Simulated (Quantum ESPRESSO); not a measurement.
# LaMnO3: parallel and opposed starts, part 2 of 2

Wanted: the moments of LaMnO3 and the energy of each order that was tried.

Quantum ESPRESSO 7.5; PBEsol; plane waves with GBRV 1.5 PBEsol potentials, no spin-orbit coupling.

So far, absolute magnetization (μB): step 2 (run 1, typed as ferro ++) 7.55.

## (3) Start 2: antiferro +−

Input file pw.in:

```
&CONTROL
  calculation = 'scf'
  prefix = 'pwscf'
  outdir = './tmp'
  pseudo_dir = './pseudo'
  disk_io = 'nowf'
/
&SYSTEM
  ibrav = 0
  celldm(1) = 8
  nat = 10
  ntyp = 4
  ecutwfc = 40
  ecutrho = 280
  nbnd = 58
  occupations = 'smearing'
  smearing = 'fd'
  degauss = 0.00367493
  nspin = 2
  starting_magnetization(1) = 0
  starting_magnetization(2) = 0.3
  starting_magnetization(3) = -0.3
  starting_magnetization(4) = 0
/
&ELECTRONS
  conv_thr = 2d-08
  electron_maxstep = 150
  mixing_beta = 0.3
/
ATOMIC_SPECIES
La    138.9055 la_pbesol_v1.uspp.F.UPF
Mn1    54.9380 mn_pbesol_v1.5.uspp.F.UPF
Mn2    54.9380 mn_pbesol_v1.5.uspp.F.UPF
O      15.9990 o_pbesol_v1.2.uspp.F.UPF
CELL_PARAMETERS alat
   0.6496878416463    0.3750974502687    1.0453335012643
  -0.6496878416463    0.3750974502687    1.0453335012643
   0.0000000000000   -0.7501949005373    1.0453335012643
ATOMIC_POSITIONS crystal
La      0.7500000000    0.7500000000    0.7500000000
La      0.2500000000    0.2500000000    0.2500000000
Mn1     0.0000000000    0.0000000000    0.0000000000
Mn2     0.5000000000    0.5000000000    0.5000000000
O       0.8067000000    0.6933000000    0.2500000000
O       0.2500000000    0.8067000000    0.6933000000
O       0.6933000000    0.2500000000    0.8067000000
O       0.1933000000    0.3067000000    0.7500000000
O       0.7500000000    0.1933000000    0.3067000000
O       0.3067000000    0.7500000000    0.1933000000
K_POINTS automatic
4 4 4 0 0 0
```

The run is started by

```console
> OMP_NUM_THREADS=1 mpirun -n 4 pw.x -nk 4 -in pw.in > pw.out
```

What it wrote:

```text
[banner, memory and clock lines left out]
Program PWSCF v.7.5 starts

     Message from routine setup:
     using ibrav=0 with symmetry is DISCOURAGED, use correct ibrav instead

     bravais-lattice index     =            0
     lattice parameter (alat)  =       8.0000  a.u.
     unit-cell volume          =     782.5731 (a.u.)^3
     number of atoms/cell      =           10
     number of atomic types    =            4
     number of electrons       =        88.00
     number of Kohn-Sham states=           58
     kinetic-energy cutoff     =      40.0000  Ry
     charge density cutoff     =     280.0000  Ry
     scf convergence threshold =      2.0E-08
     mixing beta               =       0.3000
     number of iterations used =            8  plain     mixing
     Exchange-correlation= SLA  PW   PSX  PSC
                           (   1   4  10   8   0   0   0)

     celldm(1)=   8.000000  celldm(2)=   0.000000  celldm(3)=   0.000000
     celldm(4)=   0.000000  celldm(5)=   0.000000  celldm(6)=   0.000000

     crystal axes: (cart. coord. in units of alat)
               a(1) = (   0.649688   0.375097   1.045334 )
               a(2) = (  -0.649688   0.375097   1.045334 )
               a(3) = (   0.000000  -0.750195   1.045334 )

     reciprocal axes: (cart. coord. in units 2 pi/alat)
               b(1) = (  0.769600  0.444329  0.318877 )
               b(2) = ( -0.769600  0.444329  0.318877 )
               b(3) = (  0.000000 -0.888658  0.318877 )

     PseudoPot. # 1 for La read from file:
     la_pbesol_v1.uspp.F.UPF
     Pseudo is Ultrasoft + core correction, Zval = 11.0

     PseudoPot. # 2 for Mn read from file:
     mn_pbesol_v1.5.uspp.F.UPF
     Pseudo is Ultrasoft + core correction, Zval = 15.0

     PseudoPot. # 3 for Mn read from file:
     mn_pbesol_v1.5.uspp.F.UPF
     Pseudo is Ultrasoft + core correction, Zval = 15.0

     PseudoPot. # 4 for O  read from file:
     o_pbesol_v1.2.uspp.F.UPF
     Pseudo is Ultrasoft + core correction, Zval =  6.0

     atomic species   valence    mass     pseudopotential
     La               11.00   138.90550     La( 1.00)
     Mn1              15.00    54.93800     Mn( 1.00)
     Mn2              15.00    54.93800     Mn( 1.00)
     O                 6.00    15.99900     O ( 1.00)

     Starting magnetic structure
     atomic species   magnetization
     La              0.000
     Mn1             0.300
     Mn2            -0.300
     O               0.000

      6 Sym. Ops., with inversion, found

   Cartesian axes

     site n.     atom                  positions (alat units)
         1        La     tau(   1) = (   0.0000000   0.0000000   2.3520004  )
         2        La     tau(   2) = (   0.0000000   0.0000000   0.7840001  )
         3        Mn1    tau(   3) = (   0.0000000   0.0000000   0.0000000  )
         4        Mn2    tau(   4) = (   0.0000000   0.0000000   1.5680003  )
         5        O      tau(   5) = (   0.0736746   0.3750975   1.8293336  )
         6        O      tau(   6) = (  -0.3616812  -0.1237446   1.8293336  )
         7        O      tau(   7) = (   0.2880066  -0.2513528   1.8293336  )
         8        O      tau(   8) = (  -0.0736746  -0.3750975   1.3066669  )
         9        O      tau(   9) = (   0.3616812   0.1237446   1.3066669  )
        10        O      tau(  10) = (  -0.2880066   0.2513528   1.3066669  )

     number of k points=    14  Fermi-Dirac smearing, width (Ry)=  0.0037
                       cart. coord. in units 2pi/alat
        k(    1) = (   0.0000000   0.0000000   0.0000000), wk =   0.0156250
        k(    2) = (   0.0000000  -0.2221645   0.0797194), wk =   0.0937500
        k(    3) = (  -0.0000000   0.4443290  -0.1594387), wk =   0.0468750
        k(    4) = (  -0.1924001  -0.1110822   0.1594387), wk =   0.0937500
        k(    5) = (  -0.1924001   0.5554112  -0.0797194), wk =   0.0937500
        [... 9 further k-points ...]

     Dense  grid:    61977 G-vectors     FFT dimensions: (  60,  60,  60)

     Smooth grid:    26739 G-vectors     FFT dimensions: (  45,  45,  45)

     Check: negative core charge=   -0.000026
     Generating pointlists ...
     new r_m :   0.2376 (alat units)  1.9008 (a.u.) for type    1
     new r_m :   0.1910 (alat units)  1.5281 (a.u.) for type    2
     new r_m :   0.1910 (alat units)  1.5281 (a.u.) for type    3
     new r_m :   0.1910 (alat units)  1.5281 (a.u.) for type    4

     Initial potential from superposition of free atoms

     starting charge      86.9411, renormalised to      88.0000

     negative rho (up, down):  7.680E-02 7.680E-02
     Starting wfcs are   90 randomized atomic wfcs

     Self-consistent Calculation

     iteration #  1     ecut=    40.00 Ry     beta= 0.30
     Davidson diagonalization with overlap
     ethr =  1.00E-02,  avg # of iterations =  2.0

     negative rho (up, down):  7.286E-02 7.287E-02

     total energy              =    -820.19049941 Ry
     estimated scf accuracy    <       3.20982388 Ry

     total magnetization       =     0.00 Bohr mag/cell
     absolute magnetization    =     7.17 Bohr mag/cell

     iteration #  2     ecut=    40.00 Ry     beta= 0.30
     Davidson diagonalization with overlap
     ethr =  3.65E-03,  avg # of iterations =  3.5

     negative rho (up, down):  6.940E-02 6.940E-02

     total energy              =    -820.89694314 Ry
     estimated scf accuracy    <       0.16926628 Ry

     total magnetization       =    -0.01 Bohr mag/cell
     absolute magnetization    =     7.55 Bohr mag/cell

     [... further iterations left out ...]

     iteration # 19     ecut=    40.00 Ry     beta= 0.30
     Davidson diagonalization with overlap
     ethr =  3.86E-11,  avg # of iterations =  4.9

     negative rho (up, down):  5.674E-02 5.676E-02

     total energy              =    -820.96732628 Ry
     estimated scf accuracy    <       0.00000005 Ry

     total magnetization       =     0.01 Bohr mag/cell
     absolute magnetization    =     6.57 Bohr mag/cell

     iteration # 20     ecut=    40.00 Ry     beta= 0.30
     Davidson diagonalization with overlap
     ethr =  3.86E-11,  avg # of iterations =  3.6

     negative rho (up, down):  5.674E-02 5.676E-02

     Magnetic moment per site  (integrated on atomic sphere of radius R)
     atom   1 (R=0.238)  charge=  6.4276  magn=  0.0000
     atom   2 (R=0.238)  charge=  6.4276  magn=  0.0000
     atom   3 (R=0.191)  charge= 11.9699  magn=  2.7648
     atom   4 (R=0.191)  charge= 11.9697  magn= -2.7571
     atom   5 (R=0.191)  charge=  5.3927  magn=  0.0001
     atom   6 (R=0.191)  charge=  5.3927  magn=  0.0001
     atom   7 (R=0.191)  charge=  5.3927  magn=  0.0001
     atom   8 (R=0.191)  charge=  5.3927  magn=  0.0001
     atom   9 (R=0.191)  charge=  5.3927  magn=  0.0001
     atom  10 (R=0.191)  charge=  5.3927  magn=  0.0001

     End of self-consistent calculation

     [... lines left out ...]
     the Fermi energy is    14.8070 ev

!    total energy              =    -820.96732629 Ry
     estimated scf accuracy    <       0.00000001 Ry
     smearing contrib. (-TS)   =      -0.00354492 Ry
     internal energy E=F+TS    =    -820.96378136 Ry

     The total energy is F=E-TS. E is the sum of the following terms:
     one-electron contribution =    -289.93748440 Ry
     hartree contribution      =     202.58373253 Ry
     xc contribution           =    -194.20816584 Ry
     ewald contribution        =    -539.40186366 Ry

     total magnetization       =     0.01 Bohr mag/cell
     absolute magnetization    =     6.57 Bohr mag/cell

     convergence has been achieved in  20 iterations
```

The job ended after 70 s (4 MPI ranks of Intel Xeon Platinum 8488C (Sapphire Rapids), shared host; peak memory 1.2 GiB).

Spin moment in the atom's sphere by atom:

| atom | spin moment in the atom's sphere (μB) |
| --- | --- |
| La1 | 0.00 |
| La2 | 0.00 |
| Mn3 | 2.76 |
| Mn4 | -2.76 |
| O5 | 0.00 |
| O6 | 0.00 |
| O7 | 0.00 |
| O8 | 0.00 |
| O9 | 0.00 |
| O10 | 0.00 |

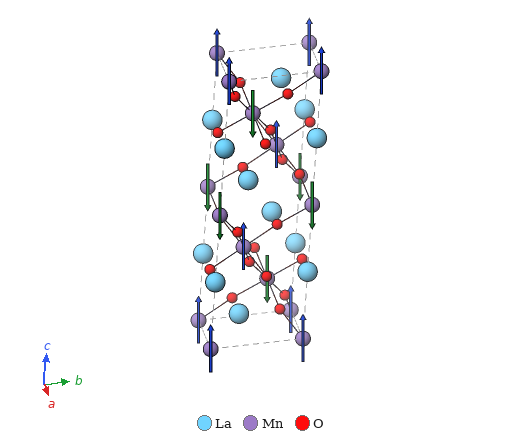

Spin moment in the atom's sphere as arrows, the longest 2.76 μB. Up and down stand for the sign. Arrows give size and sign along the axis of quantisation, drawn up and down the page. The two directions have two colours. Bonds to atoms that aren't drawn are left out. Some periodic images of atoms are drawn too.

Numbers from this step:

- smearing term TS: 0.04823 eV
- magnetization: 0.01 μB
- absolute magnetization: 6.567 μB
- final state: antiferromagnetic

## (4) Energies of the orders

An order is kept where moments of 0.15 μB or more survive with the typed signs; meshes match where a doubled cell samples the same k points as the first cell.

Orders:

| start | final state | typed order kept | energy over the lowest (meV a seeded atom) | largest site moment (μB) | net moment (μB a cell of the first run) | mesh matched | CPU time (s) |
| --- | --- | --- | --- | --- | --- | --- | --- |
| ferro ++ | ferromagnetic | yes | 0 | 2.994 | 7.381 | yes | 215.3 |
| antiferro +- | antiferromagnetic | yes | 260.9 | 2.765 | 0.009703 | yes | 280.8 |

## (5) Results

```
lowest state found      : ferromagnetic (from ferro ++)
largest site moment     : 2.99 μB
next state with moments : antiferromagnetic, 261 meV a seeded atom higher
```

Only these 2 starts were compared; other wavevectors, canted and longer-period orders were not. No Hubbard term acts here. In such compounds local and semilocal functionals without one often delocalise the d electrons, and can shrink or lose moments and miss the size, sign and order of the couplings. The smearing term is large for its width, so states at the Fermi level are partly filled: at this level the cell is a metal or has a gap of a few widths at most. By charge balance Mn is d4; such ions mostly distort their surroundings (Jahn–Teller), and their compounds are mostly insulators, which a run without U in an unrelaxed cell can miss.

[Logs and program files are shortened in this print: banners, set-up blocks, solver, clock and traceback lines can be left out without a mark of their own.]

[Logs are printed without paths, hosts, clocks, repeated set-up lines and the standing remarks that a program may print on its own settings, such as how far it seeks lower states.]

[Hosts, paths, dates, database ids (printed as entryN), source tags and the programs' standing remarks are cut or masked in the printed files.]

[Where a cell is said to come from a database of computed structures, the database is the Materials Project.]
